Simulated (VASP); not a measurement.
# Core-hole spectrum of Mg3BiSb, part 3 of 4

Aim: an X-ray absorption edge of Mg3BiSb by the supercell core-hole method. The cell has space group P3m1, a computed entry that need not be the common form of this compound. The start is a computed cell from the Materials Project.

VASP 6.6.1, plane waves and PAW; the level of theory is named at each step.

So far. Step 2 (Relaxation): At LDA, with these data sets, the largest force is down to 0.0016 eV/Å.

## 4. L2,3 edge, Wyckoff site Sb c, full hole

This step: supercell core-hole method, r2SCAN, full hole; plane waves and PAW (Sb, Bi_d, Sb, Mg) (VASP 6.6.1).

One core electron is taken from the first atom, which POSCAR lists as a species of its own, and NELECT stays that of the neutral valence shell, so the cell is charged against a background. NBANDS covers the range above the edge. The first density still holds the charge taken from the core, which is what the BRMIX lines of the log report.

Contents of INCAR:

```
SYSTEM = Mg3BiSb
PREC = Accurate
ENCUT = 400
EDIFF = 1E-06
NELM = 100
ISMEAR = 0
SIGMA = 0.05
LREAL = .FALSE.
ALGO = Normal
METAGGA = R2SCAN
LASPH = .TRUE.
NBANDS = 368
LWAVE = .FALSE.
LCHARG = .FALSE.
KPAR = 2
ICORELEVEL = 2
CLNT = 1
CLN = 2
CLL = 1
CLZ = 1
CH_LSPEC = .TRUE.
CH_NEDOS = 1500
CH_SIGMA = 0.5
NELECT = 104
```

Contents of POSCAR:

```
Mg3BiSb
1.0
    9.3286809250      0.0000000000      0.0000000000
   -4.6643404626      8.0788746648      0.0000000000
    0.0000000000      0.0000000000      7.3603450000
Sb Bi Sb Mg
1 4 3 12
Direct
    0.3333333350      0.1666666650      0.2276015587
    0.1666666650      0.3333333350      0.7764624620
    0.1666666650      0.8333333350      0.7764624620
    0.6666666650      0.3333333350      0.7764624620
    0.6666666650      0.8333333350      0.7764624620
    0.3333333350      0.6666666650      0.2276015587
    0.8333333350      0.1666666650      0.2276015587
    0.8333333350      0.6666666650      0.2276015587
    0.0000000000      0.0000000000      0.0044207813
    0.0000000000      0.5000000000      0.0044207813
    0.5000000000      0.0000000000      0.0044207813
    0.5000000000      0.5000000000      0.0044207813
    0.1666666650      0.3333333350      0.3640768459
    0.1666666650      0.8333333350      0.3640768459
    0.6666666650      0.3333333350      0.3640768459
    0.6666666650      0.8333333350      0.3640768459
    0.3333333350      0.1666666650      0.6274383520
    0.3333333350      0.6666666650      0.6274383520
    0.8333333350      0.1666666650      0.6274383520
    0.8333333350      0.6666666650      0.6274383520
```

Contents of KPOINTS:

```
Automatic mesh
0
Gamma
3 3 3
0 0 0
```

Potentials, in the order of the species: Sb, Bi_d, Sb and Mg (PBE family, release 64).

Run with:

```bash
> mpirun -np 8 vasp_std
```

Output:

```text
[banner, memory and clock lines left out]
running    8 mpi-ranks, on    1 nodes
 distrk:  each k-point on    4 cores,    2 groups
 distr:  one band on    1 cores,    4 groups

 POSCAR found type information on POSCAR SbBiSbMg
 POSCAR found :  4 types and      20 ions
 [... a notice as in an earlier step ...]

 [... a notice as in an earlier step ...]

 [... a notice as in an earlier step ...]

 LDA part: xc-table for (None), standard interpolation
 POSCAR, INCAR and KPOINTS ok, starting setup
 FFT: planning ... GRIDC
 FFT: planning ... GRID_SOFT
 FFT: planning ... GRID
 WAVECAR not read
 entering main loop
       N       E                     dE             d eps       ncg     rms          rms(c)
DAV:   1     0.608764102246E+03    0.60876E+03   -0.22617E+04  5160   0.212E+02
DAV:   2    -0.142575272046E+03   -0.75134E+03   -0.69780E+03  5328   0.788E+01
DAV:   3    -0.242530170591E+03   -0.99955E+02   -0.95674E+02  6048   0.322E+01
DAV:   4    -0.246354822358E+03   -0.38247E+01   -0.38116E+01  6056   0.655E+00
DAV:   5    -0.246497396634E+03   -0.14257E+00   -0.14249E+00  7816   0.109E+00BRMIX: very serious problems
 the old and the new charge density differ
 old charge density:   105.00000 new  104.00000
BRMIX: very serious problems
 the old and the new charge density differ
 old charge density:   105.00000 new  104.00000
    0.601E+01
DAV:   6    -0.325800723892E+03   -0.79303E+02   -0.38669E+02  5344   0.300E+01    0.259E+01
DAV:   7    -0.239981637190E+03    0.85819E+02   -0.34594E+01  5592   0.298E+00    0.176E+01
DAV:   8    -0.212093130898E+03    0.27889E+02   -0.15500E+01  6072   0.138E+00    0.145E+01
DAV:   9    -0.205161675518E+03    0.69315E+01   -0.88987E-01  6240   0.547E-01    0.121E+01
DAV:  10    -0.196195377651E+03    0.89663E+01   -0.19275E+00  6840   0.831E-01    0.694E+00
DAV:  11    -0.193848498011E+03    0.23469E+01   -0.12630E+00  6776   0.780E-01    0.304E+00
DAV:  12    -0.193850692057E+03   -0.21940E-02   -0.45778E-01  5952   0.385E-01    0.234E+00
DAV:  13    -0.193711354365E+03    0.13934E+00   -0.20954E-01  7464   0.398E-01    0.154E+00
DAV:  14    -0.193720926221E+03   -0.95719E-02   -0.96383E-02  5800   0.174E-01    0.252E+00
DAV:  15    -0.193721418762E+03   -0.49254E-03   -0.16570E-03  7672   0.301E-02    0.264E+00
DAV:  16    -0.193724054124E+03   -0.26354E-02   -0.20712E-03  6664   0.553E-02    0.587E-01
DAV:  17    -0.193720810879E+03    0.32432E-02   -0.19750E-03  7200   0.390E-02    0.655E-01
DAV:  18    -0.193720944515E+03   -0.13364E-03   -0.46351E-04  5656   0.146E-02    0.549E-01
DAV:  19    -0.193720930091E+03    0.14424E-04   -0.35582E-05  6712   0.492E-03    0.348E-01
DAV:  20    -0.193720915911E+03    0.14180E-04   -0.28398E-05  6120   0.801E-03    0.126E-01
DAV:  21    -0.193720929732E+03   -0.13821E-04   -0.19597E-05  6432   0.498E-03    0.517E-02
DAV:  22    -0.193720936495E+03   -0.67630E-05   -0.62809E-06  6200   0.247E-03    0.486E-02
DAV:  23    -0.193720936188E+03    0.30672E-06   -0.46109E-06  6256   0.225E-03
   1 F= -.19372094E+03 E0= -.19372094E+03  d E =-.297484E-08
 Starting Core_Hole_Spec
 Ending Core_Hole_Spec
```

The job ended after 31 min (8 MPI ranks of Intel Xeon Platinum 8375C at 2.90GHz (Ice Lake), shared host; peak memory 3.2 GiB).

From OUTCAR (step 4):

```text
NELECT = 104

 ion  position               nearest neighbor table
   1  0.333  0.167  0.228-  15 2.87  14 2.87  13 2.87  17 2.94  11 3.15   9 3.15  12 3.15
   2  0.167  0.333  0.776-  19 2.91  18 2.91  17 2.91  13 3.04  10 3.17  12 3.17   9 3.17
   3  0.167  0.833  0.776-  20 2.91  17 2.91  18 2.91  14 3.04   9 3.17  11 3.17  10 3.17
   4  0.667  0.333  0.776-  17 2.91  20 2.91  19 2.91  15 3.04  12 3.17  10 3.17  11 3.17
   5  0.667  0.833  0.776-  18 2.91  19 2.91  20 2.91  16 3.04  11 3.17   9 3.17  12 3.17
   6  0.333  0.667  0.228-  16 2.87  13 2.87  14 2.87  18 2.94  12 3.15  10 3.15  11 3.15
   7  0.833  0.167  0.228-  13 2.87  16 2.87  15 2.87  19 2.94   9 3.15  11 3.15  10 3.15
   8  0.833  0.667  0.228-  14 2.87  15 2.87  16 2.87  20 2.94  10 3.15  12 3.15   9 3.15
   9  0.000  0.000  0.004-   7 3.15   1 3.15   8 3.15   3 3.17   5 3.17   2 3.17
  10  0.000  0.500  0.004-   8 3.15   6 3.15   7 3.15   2 3.17   4 3.17   3 3.17
  11  0.500  0.000  0.004-   1 3.15   7 3.15   6 3.15   5 3.17   3 3.17   4 3.17
  12  0.500  0.500  0.004-   6 3.15   8 3.15   1 3.15   4 3.17   2 3.17   5 3.17
  13  0.167  0.333  0.364-   7 2.87   6 2.87   1 2.87   2 3.04  19 3.32  18 3.32  17 3.32
  14  0.167  0.833  0.364-   8 2.87   1 2.87   6 2.87   3 3.04  20 3.32  17 3.32  18 3.32
  15  0.667  0.333  0.364-   1 2.87   8 2.87   7 2.87   4 3.04  17 3.32  20 3.32  19 3.32
  16  0.667  0.833  0.364-   6 2.87   7 2.87   8 2.87   5 3.04  18 3.32  19 3.32  20 3.32
  17  0.333  0.167  0.627-   4 2.91   3 2.91   2 2.91   1 2.94  15 3.32  14 3.32  13 3.32
  18  0.333  0.667  0.627-   5 2.91   2 2.91   3 2.91   6 2.94  16 3.32  13 3.32  14 3.32
  19  0.833  0.167  0.627-   2 2.91   5 2.91   4 2.91   7 2.94  13 3.32  16 3.32  15 3.32
  20  0.833  0.667  0.627-   3 2.91   4 2.91   5 2.91   8 2.94  14 3.32  15 3.32  16 3.32

 Found      7 irreducible k-points:

   k-points           NKPTS =      7   k-points in BZ     NKDIM =      7   number of bands    NBANDS=    368

 the core state eigenenergies are
   1-  1s -30690.5344  2s  -4823.2419  2p  -4369.4312  3s   -988.4690  3p   -835.7676
       3d   -605.3733  4s   -170.4575  4p   -120.6072  4d    -45.4821
   2-  1s -90858.7594  2s -16362.8625  2p -14003.0324  3s  -3964.6848  3p  -3288.8193
       3d  -2612.4907  4s   -916.2473  4p   -693.6982  4d   -439.2745  4f   -159.1820
       5s   -156.4521  5p    -93.5366
   3-  1s -90858.7594  2s -16362.8625  2p -14003.0324  3s  -3964.6848  3p  -3288.8193
       3d  -2612.4907  4s   -916.2473  4p   -693.6982  4d   -439.2745  4f   -159.1820
       5s   -156.4521  5p    -93.5366
   4-  1s -90858.7594  2s -16362.8625  2p -14003.0324  3s  -3964.6848  3p  -3288.8193
       3d  -2612.4907  4s   -916.2473  4p   -693.6982  4d   -439.2745  4f   -159.1820
       5s   -156.4521  5p    -93.5366
   5-  1s -90858.5650  2s -16362.6684  2p -14002.8383  3s  -3964.4908  3p  -3288.6252
       3d  -2612.2966  4s   -916.0532  4p   -693.5042  4d   -439.0804  4f   -158.9880
       5s   -156.2580  5p    -93.3422
   6-  1s -30409.9693  2s  -4645.4617  2p  -4175.7784  3s   -914.3816  3p   -760.0711
       3d   -524.7248  4s   -147.3972  4p    -99.6408  4d    -29.5646
   7-  1s -30409.9693  2s  -4645.4617  2p  -4175.7784  3s   -914.3816  3p   -760.0711
       3d   -524.7248  4s   -147.3972  4p    -99.6408  4d    -29.5646
   8-  1s -30409.9693  2s  -4645.4617  2p  -4175.7784  3s   -914.3816  3p   -760.0711
       3d   -524.7248  4s   -147.3972  4p    -99.6408  4d    -29.5646
   9-  1s  -1275.6381  2s    -79.6921  2p    -45.8140
  10-  1s  -1275.5638  2s    -79.6230  2p    -45.7448
  11-  1s  -1275.6381  2s    -79.6921  2p    -45.8140
  12-  1s  -1275.6381  2s    -79.6921  2p    -45.8140
  13-  1s  -1274.7036  2s    -78.9994  2p    -45.1223
  14-  1s  -1274.7036  2s    -78.9994  2p    -45.1223
  15-  1s  -1274.7036  2s    -78.9994  2p    -45.1223
  16-  1s  -1274.3326  2s    -78.6612  2p    -44.7840
  17-  1s  -1274.5009  2s    -78.8260  2p    -44.9491
  18-  1s  -1274.2223  2s    -78.5723  2p    -44.6952
  19-  1s  -1274.2223  2s    -78.5723  2p    -44.6952
  20-  1s  -1274.2223  2s    -78.5723  2p    -44.6952

 E-fermi :   4.2009

 k-point     1 :       0.0000    0.0000    0.0000
  band No.  band energies     occupation
    ...
     48       3.3111      2.00000
     49       3.4055      2.00000
     50       3.9189      2.00000
     51       3.9189      2.00000
     52       4.0173      2.00000
     53       4.5475      0.00000
     54       4.5475      0.00000
     55       4.5934      0.00000
     56       4.9831      0.00000
     57       5.4165      0.00000
    ...

 k-point     2 :       0.3333    0.0000    0.0000
  band No.  band energies     occupation
    ...
     48       2.6085      2.00000
     49       2.9199      2.00000
     50       3.4176      2.00000
     51       3.8205      2.00000
     52       3.8391      2.00000
     53       4.7543      0.00000
     54       5.0361      0.00000
     55       5.1247      0.00000
     56       5.7574      0.00000
     57       5.8103      0.00000
    ...

  Total      -13.8080225    -13.8080225    -13.1831141      0.0000000      0.0000000      0.0000000
  in kB      -39.8816196    -39.8816196    -38.0767010      0.0000000      0.0000000      0.0000000
  external PRESSURE =     -39.2799800 kB  Pullay stress =       0.0000000 kB

 POSITION                                       TOTAL-FORCE (eV/Angst)
 -----------------------------------------------------------------------------------
      2.33217      1.34648      1.67523         0.000000     -0.000000      0.383024
     -0.00000      2.69296      5.71503         0.189747     -0.109550     -0.063647
     -2.33217      6.73240      5.71503        -0.000000      0.219101     -0.063647
      4.66434      2.69296      5.71503        -0.189747     -0.109550     -0.063647
      2.33217      6.73240      5.71503         0.000000     -0.000000     -0.094457
      0.00000      5.38592      1.67523        -0.055451     -0.032014      0.032153
      6.99651      1.34648      1.67523        -0.000000      0.064029      0.032153
      4.66434      5.38592      1.67523         0.055451     -0.032014      0.032153
      0.00000      0.00000      0.03254        -0.201733     -0.116470     -0.270050
     -2.33217      4.03944      0.03254         0.000000     -0.000000      0.073639
      4.66434      0.00000      0.03254         0.201733     -0.116470     -0.270050
      2.33217      4.03944      0.03254        -0.000000      0.232941     -0.270050
     -0.00000      2.69296      2.67973        -0.083654      0.048297      0.048682
     -2.33217      6.73240      2.67973         0.000000     -0.096595      0.048682
      4.66434      2.69296      2.67973         0.083654      0.048297      0.048682
      2.33217      6.73240      2.67973         0.000000     -0.000000      0.065876
      2.33217      1.34648      4.61816         0.000000     -0.000000      0.105377
      0.00000      5.38592      4.61816         0.107059      0.061811      0.075043
      6.99651      1.34648      4.61816         0.000000     -0.123621      0.075043
      4.66434      5.38592      4.61816        -0.107059      0.061811      0.075043
 -----------------------------------------------------------------------------------
    total drift:                                0.000164     -0.000094     -0.012008

  FREE ENERGIE OF THE ION-ELECTRON SYSTEM (eV)
  ---------------------------------------------------
  free  energy   TOTEN  =      -193.7209361881 eV

  energy  without entropy=     -193.7209361851  energy(sigma->0) =     -193.72093619

[... 7 parts as in an earlier step ...]

[... 4 further parts left out ...]
```

Numbers from this step:

```yaml
free_energy_toten: -193.7209 eV
fermi_energy: 4.201 eV
```

Smoothed further by a Gaussian, to a width of roughly 2 to 2.4 eV in all; heights scale with one over the cell volume; the energy axis is the program's own, and the fall at its high end is where NBANDS ends. Table of imaginary dielectric function times 10^5 by photon energy; read off at these points:

```
photon energy (eV)       xx       zz
           4140.00  0.00279  0.00182
           4142.50     1.32     1.15
           4144.23     4.48     4.60
           4144.55     4.46     4.66
           4145.00     4.06     4.30
           4147.50     2.27     2.33
           4150.00     1.38     1.23
           4152.50    0.479    0.576
           4155.00    0.541    0.465
           4157.50    0.302    0.348
           4160.00    0.248    0.236
           4162.50    0.191    0.170
           4165.00    0.134    0.130
           4167.50    0.144    0.156
           4170.00    0.118    0.148
           4172.50   0.0938   0.0931
           4175.00    0.114   0.0917
           4177.50   0.0236   0.0210
           4180.00   2.0e-5   1.8e-5
```

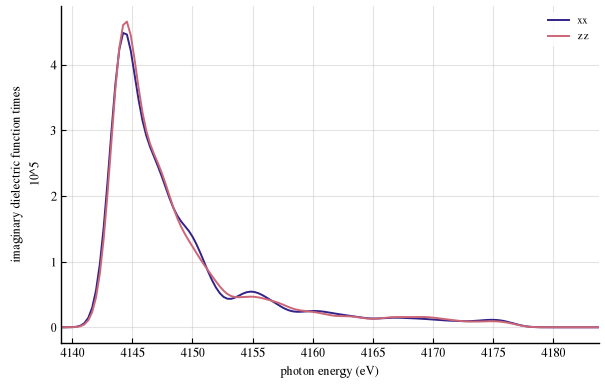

Imaginary dielectric function times 10^5, plotted against photon energy.

The smoothed xx curve reaches a tenth of its top at about 4142 eV.

(Continued in part 4 of 4.)

[Lines on the potential files, build, host, timing and source positions are cut from VASP's logs without a mark.]

[Logs are printed without paths, hosts, clocks, repeated set-up lines and the standing remarks that a program may print on its own settings, such as how far it seeks lower states.]

[Hosts, paths, dates, database ids (printed as entryN), source tags and the programs' standing remarks are cut or masked in the printed files.]
